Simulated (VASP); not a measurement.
# P2W: vacancies and antisites compared, part 3 of 7

Wanted: a map of the native defects of P2W, all in one supercell and at one level. The start is a cell from a database of measured crystal structures.

VASP 6.6.1, plane waves and PAW; the level of theory is named at each step.

So far. Step 2 (The host at zero pressure): The run ended after 7 ionic steps, 0.011 eV below its first step, once forces and stress met EDIFFG = -0.02. Step 3 (The perfect supercell): The host is treated as a metal, as its relaxation found a gap under 0.3 eV or none, and only the neutral defect is run.

## Step 4: Reference P

This step: PBEsol; plane waves and PAW (P) (VASP 6.6.1).

System of this step: P. Symmetry: Cmce, No. 64, orthorhombic system. The conventional cell has a = 3.295 Å, b = 10.930 Å, c = 4.544 Å, α = 90.00°, β = 90.00°, γ = 90.00°. Nearest to P lie 3 P at 2.20 to 2.25 Å.

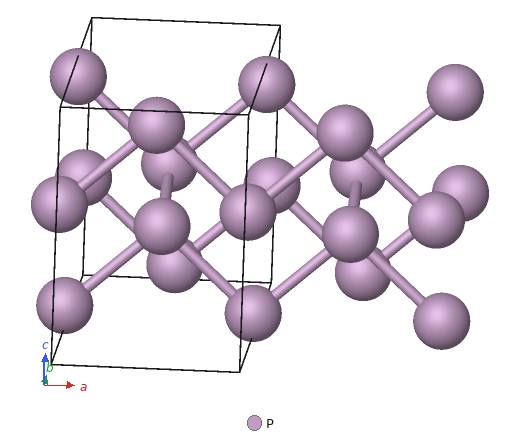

The cell of this step (phosphorus pink). 2×1×1 conventional cells are drawn. Some periodic images of atoms are drawn too.

The reference for P is its crystal, relaxed at the cutoff of the large cell.

INCAR

```
SYSTEM = P
PREC = Normal
ENCUT = 300
EDIFF = 1E-05
NELM = 120
ISMEAR = 0
SIGMA = 0.1
LREAL = Auto
ALGO = Fast
GGA = PS
NBANDS = 16
LORBIT = 11
LWAVE = .FALSE.
LCHARG = .FALSE.
KPAR = 8
IBRION = 2
NSW = 25
ISIF = 3
EDIFFG = -0.02
POTIM = 0.4
```

POSCAR

```
P
1.0
    1.6477431241     -5.4650377251      0.0000000000
    1.6477431241      5.4650377251      0.0000000000
    0.0000000000      0.0000000000      4.5436355900
P
4
Direct
    0.4041431300      0.5958568700      0.9111848300
    0.5958568700      0.4041431300      0.0888151700
    0.0958568700      0.9041431300      0.4111848300
    0.9041431300      0.0958568700      0.5888151700
```

KPOINTS

```
Automatic mesh
0
Gamma
8 8 6
0 0 0
```

PAW data sets: P (PBE family, release 64).

Command:

```sh
> mpirun -np 8 vasp_std
```

Log:

```text
[banner, memory and clock lines left out]
running    8 mpi-ranks, on    1 nodes
 distrk:  each k-point on    1 cores,    8 groups
 distr:  one band on    1 cores,    1 groups

 POSCAR found type information on POSCAR P
 POSCAR found :  1 types and       4 ions
 [... a notice as in an earlier step ...]

|                                                                             |
|               ----> ADVICE to this user running VASP <----                  |
|                                                                             |
|     You have a (more or less) 'small supercell' and for smaller cells       |
|     it is recommended to use the reciprocal-space projection scheme!        |
|     The real-space optimization is not efficient for small cells and it     |
|     is also less accurate ...                                               |
|     Therefore, set LREAL=.FALSE. in the INCAR file.                         |
|                                                                             |

 [... a notice as in an earlier step ...]

 LDA part: xc-table for (Slater+PW92), standard interpolation
 POSCAR, INCAR and KPOINTS ok, starting setup
 FFT: planning ... GRIDC
 FFT: planning ... GRID_SOFT
 FFT: planning ... GRID
 WAVECAR not read
 entering main loop
       N       E                     dE             d eps       ncg     rms          rms(c)
DAV:   1     0.438983668907E+02    0.43898E+02   -0.62048E+03  2688   0.682E+02
DAV:   2    -0.204812731206E+02   -0.64380E+02   -0.62286E+02  3696   0.140E+02
DAV:   3    -0.231381929903E+02   -0.26569E+01   -0.26493E+01  3584   0.312E+01
DAV:   4    -0.231659329604E+02   -0.27740E-01   -0.27733E-01  3512   0.373E+00
DAV:   5    -0.231665171996E+02   -0.58424E-03   -0.58421E-03  3672   0.486E-01    0.103E+01
RMM:   6    -0.230100211230E+02    0.15650E+00   -0.67285E-02  2688   0.130E+00    0.612E+00
RMM:   7    -0.229416538315E+02    0.68367E-01   -0.14893E-01  2728   0.200E+00    0.212E-01
RMM:   8    -0.229412790716E+02    0.37476E-03   -0.14717E-02  2688   0.793E-01    0.771E-02
RMM:   9    -0.229414979304E+02   -0.21886E-03   -0.28074E-03  2717   0.345E-01    0.106E-01
RMM:  10    -0.229415543347E+02   -0.56404E-04   -0.53640E-04  2755   0.159E-01    0.945E-02
RMM:  11    -0.229415931917E+02   -0.38857E-04   -0.17283E-04  2635   0.860E-02    0.611E-02
RMM:  12    -0.229415845616E+02    0.86301E-05   -0.48445E-05  2533   0.441E-02
   1 F= -.22941585E+02 E0= -.22941433E+02  d E =-.229416E+02
 curvature:   0.00 expect dE= 0.000E+00 dE for cont linesearch  0.000E+00
 trial: gam= 0.00000 g(F)=  0.127E-01 g(S)=  0.712E-02 ort = 0.000E+00 (trialstep = 0.100E+01)
 search vector abs. value=  0.198E-01
 bond charge predicted
       N       E                     dE             d eps       ncg     rms          rms(c)
DAV:   1    -0.229627806196E+02   -0.21187E-01   -0.42432E-01  3144   0.328E+00    0.424E-01
RMM:   2    -0.229586405981E+02    0.41400E-02   -0.16915E-02  2688   0.834E-01    0.228E-01
RMM:   3    -0.229568401800E+02    0.18004E-02   -0.72888E-03  2688   0.496E-01    0.737E-02
RMM:   4    -0.229569061968E+02   -0.66017E-04   -0.91382E-04  2702   0.208E-01    0.691E-02
RMM:   5    -0.229569140016E+02   -0.78049E-05   -0.15301E-04  2723   0.848E-02    0.309E-02
RMM:   6    -0.229569176749E+02   -0.36733E-05   -0.35892E-05  2211   0.381E-02
   2 F= -.22956918E+02 E0= -.22956766E+02  d E =-.153331E-01
[... from here on, the cycles between the ionic steps are left out ...]
   3 F= -.22961830E+02 E0= -.22961600E+02  d E =-.202455E-01
   4 F= -.22964304E+02 E0= -.22964145E+02  d E =-.227196E-01
   5 F= -.22976138E+02 E0= -.22975926E+02  d E =-.118340E-01
   6 F= -.22992394E+02 E0= -.22991613E+02  d E =-.280900E-01
   7 F= -.22983190E+02 E0= -.22982785E+02  d E =-.188861E-01
   8 F= -.22996129E+02 E0= -.22995528E+02  d E =-.318246E-01
   9 F= -.23006241E+02 E0= -.23005644E+02  d E =-.101122E-01
  10 F= -.23025265E+02 E0= -.23024675E+02  d E =-.291366E-01
  11 F= -.23009415E+02 E0= -.23007675E+02  d E =-.132864E-01
  12 F= -.23028104E+02 E0= -.23027434E+02  d E =-.319755E-01
  13 F= -.23029847E+02 E0= -.23029064E+02  d E =-.174250E-02
  14 F= -.23029915E+02 E0= -.23029073E+02  d E =-.181104E-02
  15 F= -.23029947E+02 E0= -.23029125E+02  d E =-.184258E-02
  16 F= -.23030610E+02 E0= -.23029815E+02  d E =-.663045E-03
  17 F= -.23031412E+02 E0= -.23030692E+02  d E =-.146479E-02
  18 F= -.23031893E+02 E0= -.23031162E+02  d E =-.481568E-03
  19 F= -.23032321E+02 E0= -.23031565E+02  d E =-.909368E-03
 curvature:  -2.04 expect dE=-0.855E-03 dE for cont linesearch -0.205E-05
 trial: gam= 0.15911 g(F)=  0.168E-04 g(S)=  0.402E-03 ort = 0.612E-04 (trialstep = 0.640E+00)
 search vector abs. value=  0.533E-03
 bond charge predicted
       N       E                     dE             d eps       ncg     rms          rms(c)
DAV:   1    -0.230326548940E+02   -0.33771E-03   -0.62769E-03  3560   0.423E-01    0.695E-02
RMM:   2    -0.230325681115E+02    0.86782E-04   -0.23643E-04  2688   0.986E-02    0.351E-02
RMM:   3    -0.230325238072E+02    0.44304E-04   -0.98039E-05  2688   0.584E-02    0.591E-03
RMM:   4    -0.230325241908E+02   -0.38355E-06   -0.12035E-05  1649   0.239E-02
  20 F= -.23032524E+02 E0= -.23031762E+02  d E =-.203266E-03
 trial-energy change:   -0.000203  1 .order   -0.000208   -0.000274   -0.000141
 step:   1.3157(harm=  1.3157)  dis= 0.00063  next Energy=   -23.032603 (dE=-0.282E-03)
 reached required accuracy - stopping structural energy minimisation
```

It took 38 s on 8 MPI ranks of Intel Xeon Platinum 8488C (Sapphire Rapids), shared host; peak memory 1.3 GiB; 4.5 min of CPU time.

Parts of OUTCAR (step 4):

```text
  LATTYP: Found a base centered orthorhombic cell.
 ALAT       =     3.2954862482
 B/A-ratio  =     3.3166806435
 C/A-ratio  =     1.3787451222

 Subroutine GETGRP returns: Found  8 space group operations
 (whereof  4 operations were pure point group operations)

The static configuration has the point symmetry C_2h.
 The point group associated with its full space group is D_2h.

 Found     84 irreducible k-points:

   k-points           NKPTS =     84   k-points in BZ     NKDIM =     84   number of bands    NBANDS=     16

   dimension x,y,z NGX =    24 NGY =   24 NGZ =   20
   dimension x,y,z NGXF=    48 NGYF=   48 NGZF=   40

   ENCUT  =  300.0 eV  22.05 Ry    4.70 a.u.   8.06  8.06  6.42*2*pi/ulx,y,z

   NELECT =      20.0000    total number of electrons

 E-fermi :   7.2675

 k-point     1 :       0.0000    0.0000    0.0000
  band No.  band energies     occupation
    ...
      6       3.0816      2.00000
      7       3.2524      2.00000
      8       4.3943      2.00000
      9       4.7038      2.00000
     10       5.9643      2.00000
     11       8.3061      0.00000
     12       8.5024      0.00000
     13       9.2078      0.00000
     14      10.7695      0.00000
     15      12.7997      0.00000
    ...

 k-point     2 :       0.1250    0.0000    0.0000
  band No.  band energies     occupation
    ...
      6       2.3183      2.00000
      7       2.5210      2.00000
      8       4.4791      2.00000
      9       4.4888      2.00000
     10       6.1827      2.00000
     11       8.5113      0.00000
     12       9.7561      0.00000
     13       9.8555      0.00000
     14      10.4865      0.00000
     15      11.7469      0.00000
    ...

  Total        0.0590408     -0.0061488      0.0686514      0.0000000      0.0000000      0.0000000
  in kB        1.3362324     -0.1391614      1.5537437      0.0000000      0.0000000      0.0000000
  external PRESSURE =       0.9169382 kB  Pullay stress =       0.0000000 kB

  energy-cutoff  :      300.00
  volume of cell :       70.79
      direct lattice vectors                 reciprocal lattice vectors
     1.658468943 -5.128872289  0.000000000     0.301482884 -0.097487317 -0.000000000
     1.658468943  5.128872289 -0.000000000     0.301482884  0.097487317  0.000000000
     0.000000000 -0.000000000  4.161228517     0.000000000  0.000000000  0.240313647

 POSITION                                       TOTAL-FORCE (eV/Angst)
 -----------------------------------------------------------------------------------
      1.65847      1.08553      3.86482         0.000000     -0.003540     -0.018980
      1.65847     -1.08553      0.29641         0.000000      0.003540      0.018980
      1.65847      4.04334      1.78420         0.000000      0.003540     -0.018980
      1.65847     -4.04334      2.37703         0.000000     -0.003540      0.018980
 -----------------------------------------------------------------------------------
    total drift:                                0.000000      0.000000     -0.000000

  FREE ENERGIE OF THE ION-ELECTRON SYSTEM (eV)
  ---------------------------------------------------
  free  energy   TOTEN  =       -23.0325241908 eV

  energy  without entropy=      -23.0309999866  energy(sigma->0) =      -23.03176209

 total charge
# of ion       s       p       d       tot
------------------------------------------
    1        1.083   1.362   0.000   2.445
    2        1.083   1.362   0.000   2.445
    3        1.083   1.362   0.000   2.445
    4        1.083   1.362   0.000   2.445
--------------------------------------------------
tot          4.330   5.449   0.000   9.779

[... 1 part as in an earlier step ...]

[... 7 further parts left out ...]
```

CONTCAR:

```
P
   1.00000000000000
     1.6584689431974919   -5.1288722892063268    0.0000000000000000
     1.6584689431974919    5.1288722892063268   -0.0000000000000000
     0.0000000000000000   -0.0000000000000000    4.1612285173894374
  P
     4
Direct
     0.3941747094601190    0.6058252905398812    0.9287682326109170
     0.6058252905398812    0.3941747094601190    0.0712317673890829
     0.1058252905398809    0.8941747094601188    0.4287682326109171
     0.8941747094601188    0.1058252905398809    0.5712317673890830
```

After so large a change of volume the plane waves of the start cell no longer fit, so the final stress carries a basis-set error. The run keeps the 8 symmetry operations of its start, so it cannot find a distortion of lower symmetry.

The steps of the relaxation:

```csv
step,energy less that of the first step (eV),largest force (eV/Å),pressure (GPa),volume (Å³)
1,0.0000,0.2865,-0.93,81.83
2,-0.0153,0.2077,-0.47,80.71
3,-0.0202,0.2850,0.47,78.39
4,-0.0227,0.2207,0.17,79.24
5,-0.0346,0.1342,-0.14,78.64
6,-0.0508,0.0504,-0.71,77.27
7,-0.0416,0.3747,-1.64,74.53
8,-0.0545,0.1365,-0.99,76.43
9,-0.0647,0.1037,-0.78,75.60
10,-0.0837,0.0241,-0.11,73.14
11,-0.0678,0.2836,1.98,68.25
12,-0.0865,0.1028,0.53,71.55
13,-0.0883,0.0592,-0.02,71.51
14,-0.0883,0.0609,-0.21,71.49
15,-0.0884,0.0603,-0.13,71.50
16,-0.0890,0.0368,-0.15,71.40
17,-0.0898,0.0384,-0.15,71.13
18,-0.0903,0.0268,-0.03,70.99
19,-0.0907,0.0104,0.21,70.70
20,-0.0909,0.0193,0.09,70.79
```

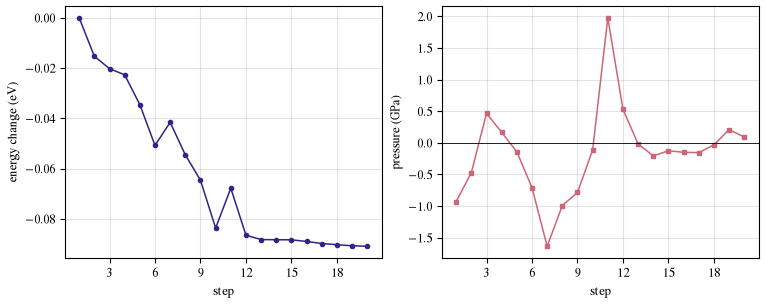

Energy and pressure along the relaxation.

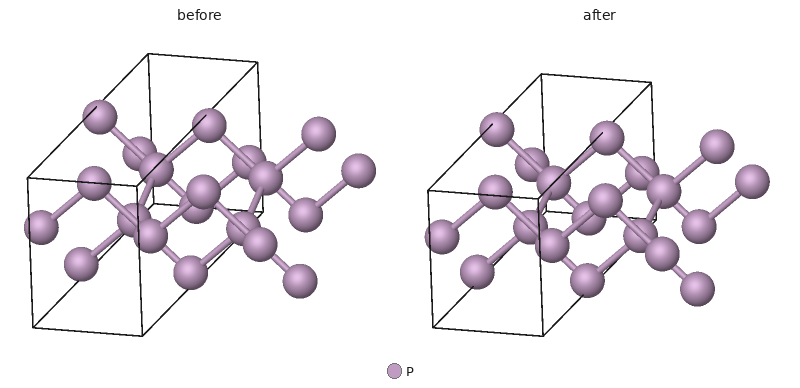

Before and after, at one scale.

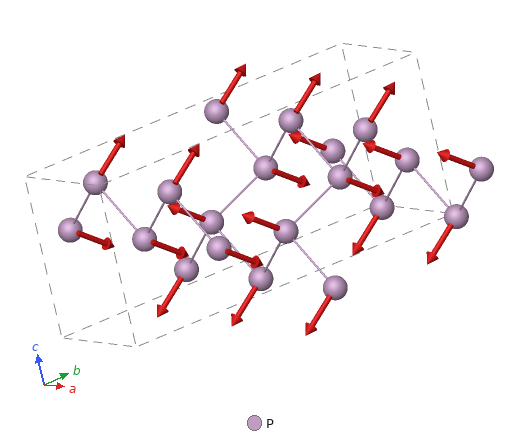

Displacements in the relaxation, exaggerated, measured against the changing cell; the longest in the cell stands for 0.13 Å. 2×1×1 conventional cells are drawn. Some periodic images of atoms are drawn too.

```csv
"conventional cell, symmetrised",before,after,change
a (Å),3.295,3.317,+0.7 %
b (Å),10.930,10.258,-6.2 %
c (Å),4.544,4.161,-8.4 %
volume (Å³/atom),20.46,17.70,-13.5 %
```

The atoms that moved most (Å, as changes of fractional coordinates times the final cell):

```csv
atom,dx,dy,dz,length
P1,0.000,0.102,0.073,0.126
P2,0.000,-0.102,-0.073,0.126
P4,0.000,0.102,-0.073,0.126
P3,0.000,-0.102,0.073,0.126
```

Final coordinates:

```xyz
4
Lattice="1.6585 -5.1289 0.0000 1.6585 5.1289 0.0000 0.0000 0.0000 4.1612" Properties=species:S:1:pos:R:3 pbc="T T T"
P     1.6585    1.0855    3.8648
P     1.6585   -1.0855    0.2964
P     1.6585    4.0433    1.7842
P     1.6585   -4.0433    2.3770
```

This step gave:

* electronic cycles: 121
* electrons: 20
* free energy (TOTEN): -23.03 eV
* energy at zero smearing: -23.03 eV
* Fermi energy: 7.268 eV

The run ended after 20 ionic steps, 0.091 eV below its first step, once forces and stress met EDIFFG = -0.02.

Energy at zero smearing: -23.03176 eV.

## Step 5: Reference W

This step: PBEsol; plane waves and PAW (W) (VASP 6.6.1).

System of this step: W. It takes space group Im-3m (No. 229, cubic). Conventional cell: a = 3.160 Å, b = 3.160 Å, c = 3.160 Å, α = 90.00°, β = 90.00°, γ = 90.00°. Nearest to W lie 8 W at 2.74 Å.

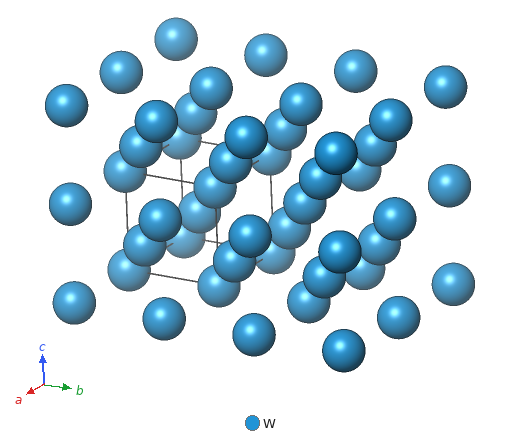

The cell of this step (tungsten blue). 2×3×2 conventional cells are drawn. Some periodic images of atoms are drawn too.

The reference for W is its crystal, relaxed at the cutoff of the large cell.

Changes to INCAR since step 4:

```diff
@@ -1,2 +1,2 @@
-SYSTEM = P
+SYSTEM = W
 PREC = Normal
@@ -5,3 +5,3 @@
 NELM = 120
-ISMEAR = 0
+ISMEAR = 1
 SIGMA = 0.1
@@ -10,3 +10,3 @@
 GGA = PS
-NBANDS = 16
+NBANDS = 9
 LORBIT = 11
```

POSCAR

```
W
1.0
   -1.5800000000      1.5800000000      1.5800000000
    1.5800000000     -1.5800000000      1.5800000000
    1.5800000000      1.5800000000     -1.5800000000
W
1
Direct
    0.0000000000      0.0000000000      0.0000000000
```

KPOINTS

```
Automatic mesh
0
Gamma
12 12 12
0 0 0
```

PAW data sets: W (PBE family, release 64).

Command:

```sh
> mpirun -np 8 vasp_std
```

Log:

```text
[banner, memory and clock lines left out]
running    8 mpi-ranks, on    1 nodes
 distrk:  each k-point on    1 cores,    8 groups
 distr:  one band on    1 cores,    1 groups

 POSCAR found type information on POSCAR W
 POSCAR found :  1 types and       1 ions
 [... a notice as in an earlier step ...]

 [... a notice as in an earlier step ...]

 [... a notice as in an earlier step ...]

 LDA part: xc-table for (Slater+PW92), standard interpolation
 POSCAR, INCAR and KPOINTS ok, starting setup
 FFT: planning ... GRIDC
 FFT: planning ... GRID_SOFT
 FFT: planning ... GRID
 WAVECAR not read
 entering main loop
       N       E                     dE             d eps       ncg     rms          rms(c)
DAV:   1    -0.375279386821E+01   -0.37528E+01   -0.20689E+03  1420   0.343E+02
DAV:   2    -0.144538346775E+02   -0.10701E+02   -0.10086E+02  1486   0.886E+01
DAV:   3    -0.146133182770E+02   -0.15948E+00   -0.15836E+00  1533   0.854E+00
DAV:   4    -0.146135819530E+02   -0.26368E-03   -0.26364E-03  1514   0.351E-01
DAV:   5    -0.146135824978E+02   -0.54478E-06   -0.54497E-06  1497   0.139E-02    0.230E+01
RMM:   6    -0.140819051145E+02    0.53168E+00   -0.21398E-01  1296   0.303E+00    0.110E+01
RMM:   7    -0.138747348378E+02    0.20717E+00   -0.30772E-01  1296   0.349E+00    0.313E-01
RMM:   8    -0.138746623235E+02    0.72514E-04   -0.16124E-02  1296   0.131E+00    0.749E-01
RMM:   9    -0.138748111447E+02   -0.14882E-03   -0.22950E-03  1296   0.325E-01    0.584E-01
RMM:  10    -0.138743861274E+02    0.42502E-03   -0.18430E-03  1296   0.313E-01    0.204E-01
RMM:  11    -0.138743346653E+02    0.51462E-04   -0.12097E-04  1296   0.114E-01    0.144E-01
RMM:  12    -0.138743426988E+02   -0.80334E-05   -0.17882E-05  1076   0.254E-02
   1 F= -.13874343E+02 E0= -.13874043E+02  d E =-.138743E+02
 curvature:   0.00 expect dE= 0.000E+00 dE for cont linesearch  0.000E+00
 trial: gam= 0.00000 g(F)=  0.128E-64 g(S)=  0.349E-01 ort = 0.000E+00 (trialstep = 0.100E+01)
 search vector abs. value=  0.349E-01
 bond charge predicted
       N       E                     dE             d eps       ncg     rms          rms(c)
DAV:   1    -0.138651944463E+02    0.91402E-02   -0.14053E+00  1300   0.858E+00    0.340E+00
RMM:   2    -0.138471945501E+02    0.18000E-01   -0.75707E-03  1296   0.669E-01    0.138E+00
RMM:   3    -0.138426822031E+02    0.45123E-02   -0.52622E-03  1296   0.456E-01    0.757E-02
RMM:   4    -0.138427891644E+02   -0.10696E-03   -0.29777E-04  1290   0.166E-01    0.141E-01
RMM:   5    -0.138428394712E+02   -0.50307E-04   -0.44490E-05  1241   0.470E-02    0.321E-02
RMM:   6    -0.138429016613E+02   -0.62190E-04   -0.63083E-05  1216   0.419E-02    0.845E-02
RMM:   7    -0.138429021491E+02   -0.48773E-06   -0.79890E-06   917   0.212E-02
   2 F= -.13842902E+02 E0= -.13842810E+02  d E =0.314405E-01
[...]
3 F= -.13879458E+02 E0= -.13879155E+02  d E =-.511499E-02
 curvature:  -0.13 expect dE=-0.114E-04 dE for cont linesearch -0.114E-04
 ZBRENT: interpolating
 opt :   0.2780  next Energy=   -13.879469 (dE=-0.513E-02)
 bond charge predicted
       N       E                     dE             d eps       ncg     rms          rms(c)
DAV:   1    -0.138794718799E+02   -0.12567E-04   -0.21806E-04  1472   0.106E-01    0.201E-01
RMM:   2    -0.138794714865E+02    0.39343E-06   -0.11063E-06   676   0.762E-03
   4 F= -.13879471E+02 E0= -.13879170E+02  d E =-.512879E-02
 curvature:  -0.13 expect dE=-0.421E-06 dE for cont linesearch -0.421E-06
 trial: gam=-0.00963 g(F)=  0.554E-62 g(S)=  0.330E-05 ort = 0.339E-03 (trialstep = 0.856E+00)
 search vector abs. value=  0.413E-09
 reached required accuracy - stopping structural energy minimisation
```

Run time: 5 s. Hardware: 8 MPI ranks; peak memory 0.76 GiB.

Parts of OUTCAR (step 5):

```text
   k-points           NKPTS =     72   k-points in BZ     NKDIM =     72   number of bands    NBANDS=      9

   ENCUT  =  300.0 eV  22.05 Ry    4.70 a.u.   3.86  3.86  3.86*2*pi/ulx,y,z

   NELECT =       6.0000    total number of electrons

 E-fermi :   7.8282

 k-point     1 :       0.0000    0.0000    0.0000
  band No.  band energies     occupation
      1      -1.8635      2.00000
      2       6.6254      2.00000
      3       6.6254      2.00000
      4       6.6254      2.00000
      5      10.1562      0.00000
      6      10.1562      0.00000
      7      23.2508      0.00000
      8      23.2508      0.00000
      9      23.2508      0.00000

  Total       -0.0053407     -0.0053407     -0.0053407      0.0000000      0.0000000      0.0000000
  in kB       -0.5520412     -0.5520412     -0.5520412      0.0000000      0.0000000      0.0000000
  external PRESSURE =      -0.5520412 kB  Pullay stress =       0.0000000 kB

 POSITION                                       TOTAL-FORCE (eV/Angst)
 -----------------------------------------------------------------------------------
      1.57069      1.57069      1.57069        -0.000000      0.000000     -0.000000
 -----------------------------------------------------------------------------------
    total drift:                                0.000000     -0.000000      0.000000

  FREE ENERGIE OF THE ION-ELECTRON SYSTEM (eV)
  ---------------------------------------------------
  free  energy   TOTEN  =       -13.8794714865 eV

  energy  without entropy=      -13.8785679022  energy(sigma->0) =      -13.87917029

[... 1 part as in an earlier step ...]

[... 15 further parts left out ...]
```

The run keeps the 48 symmetry operations of its start, so it cannot find a distortion of lower symmetry.

Step by step:

```csv
step,energy less that of the first step (eV),largest force (eV/Å),pressure (GPa),volume (Å³)
1,0.0000,0.0000,-5.57,15.78
2,0.0314,0.0000,16.82,14.80
3,-0.0051,0.0000,-0.28,15.51
4,-0.0051,0.0000,-0.06,15.50
```

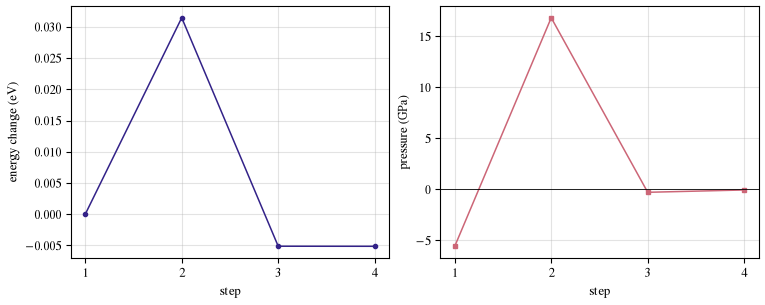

Energy and pressure along the relaxation.

```csv
"conventional cell, symmetrised",before,after,change
a (Å),3.160,3.141,-0.6 %
b (Å),3.160,3.141,-0.6 %
c (Å),3.160,3.141,-0.6 %
volume (Å³/atom),15.78,15.50,-1.8 %
```

Final coordinates:

```cif
data_structure
_symmetry_space_group_name_H-M 'P 1'
_symmetry_Int_Tables_number 1
_cell_length_a 2.7205
_cell_length_b 2.7205
_cell_length_c 2.7205
_cell_angle_alpha 109.471
_cell_angle_beta 109.471
_cell_angle_gamma 109.471
_cell_volume 15.50
loop_
_atom_site_label
_atom_site_type_symbol
_atom_site_fract_x
_atom_site_fract_y
_atom_site_fract_z
_atom_site_occupancy
W1 W 0.00000 0.00000 0.00000 1
```

Numbers from this step:

```
electronic cycles       : 28
electrons               : 6
free energy (TOTEN)     : -13.88 eV
energy at zero smearing : -13.88 eV
Fermi energy            : 7.828 eV
```

The run ended after 4 ionic steps, 0.005 eV below its first step, once forces and stress met EDIFFG = -0.02.

Energy at zero smearing: -13.87917 eV.

[end of part 3 of 7]

[Lines on the potential files, build, host, timing and source positions are cut from VASP's logs without a mark.]

[Logs are printed without paths, hosts, clocks, repeated set-up lines and the standing remarks that a program may print on its own settings, such as how far it seeks lower states.]

[Hosts, paths, dates, database ids (printed as entryN), source tags and the programs' standing remarks are cut or masked in the printed files.]

[Runs that stopped without an error message from VASP are left out.]

[In band tables of VASP the shares of atoms and orbitals are scaled to a sum of 1 inside the atoms' spheres.]
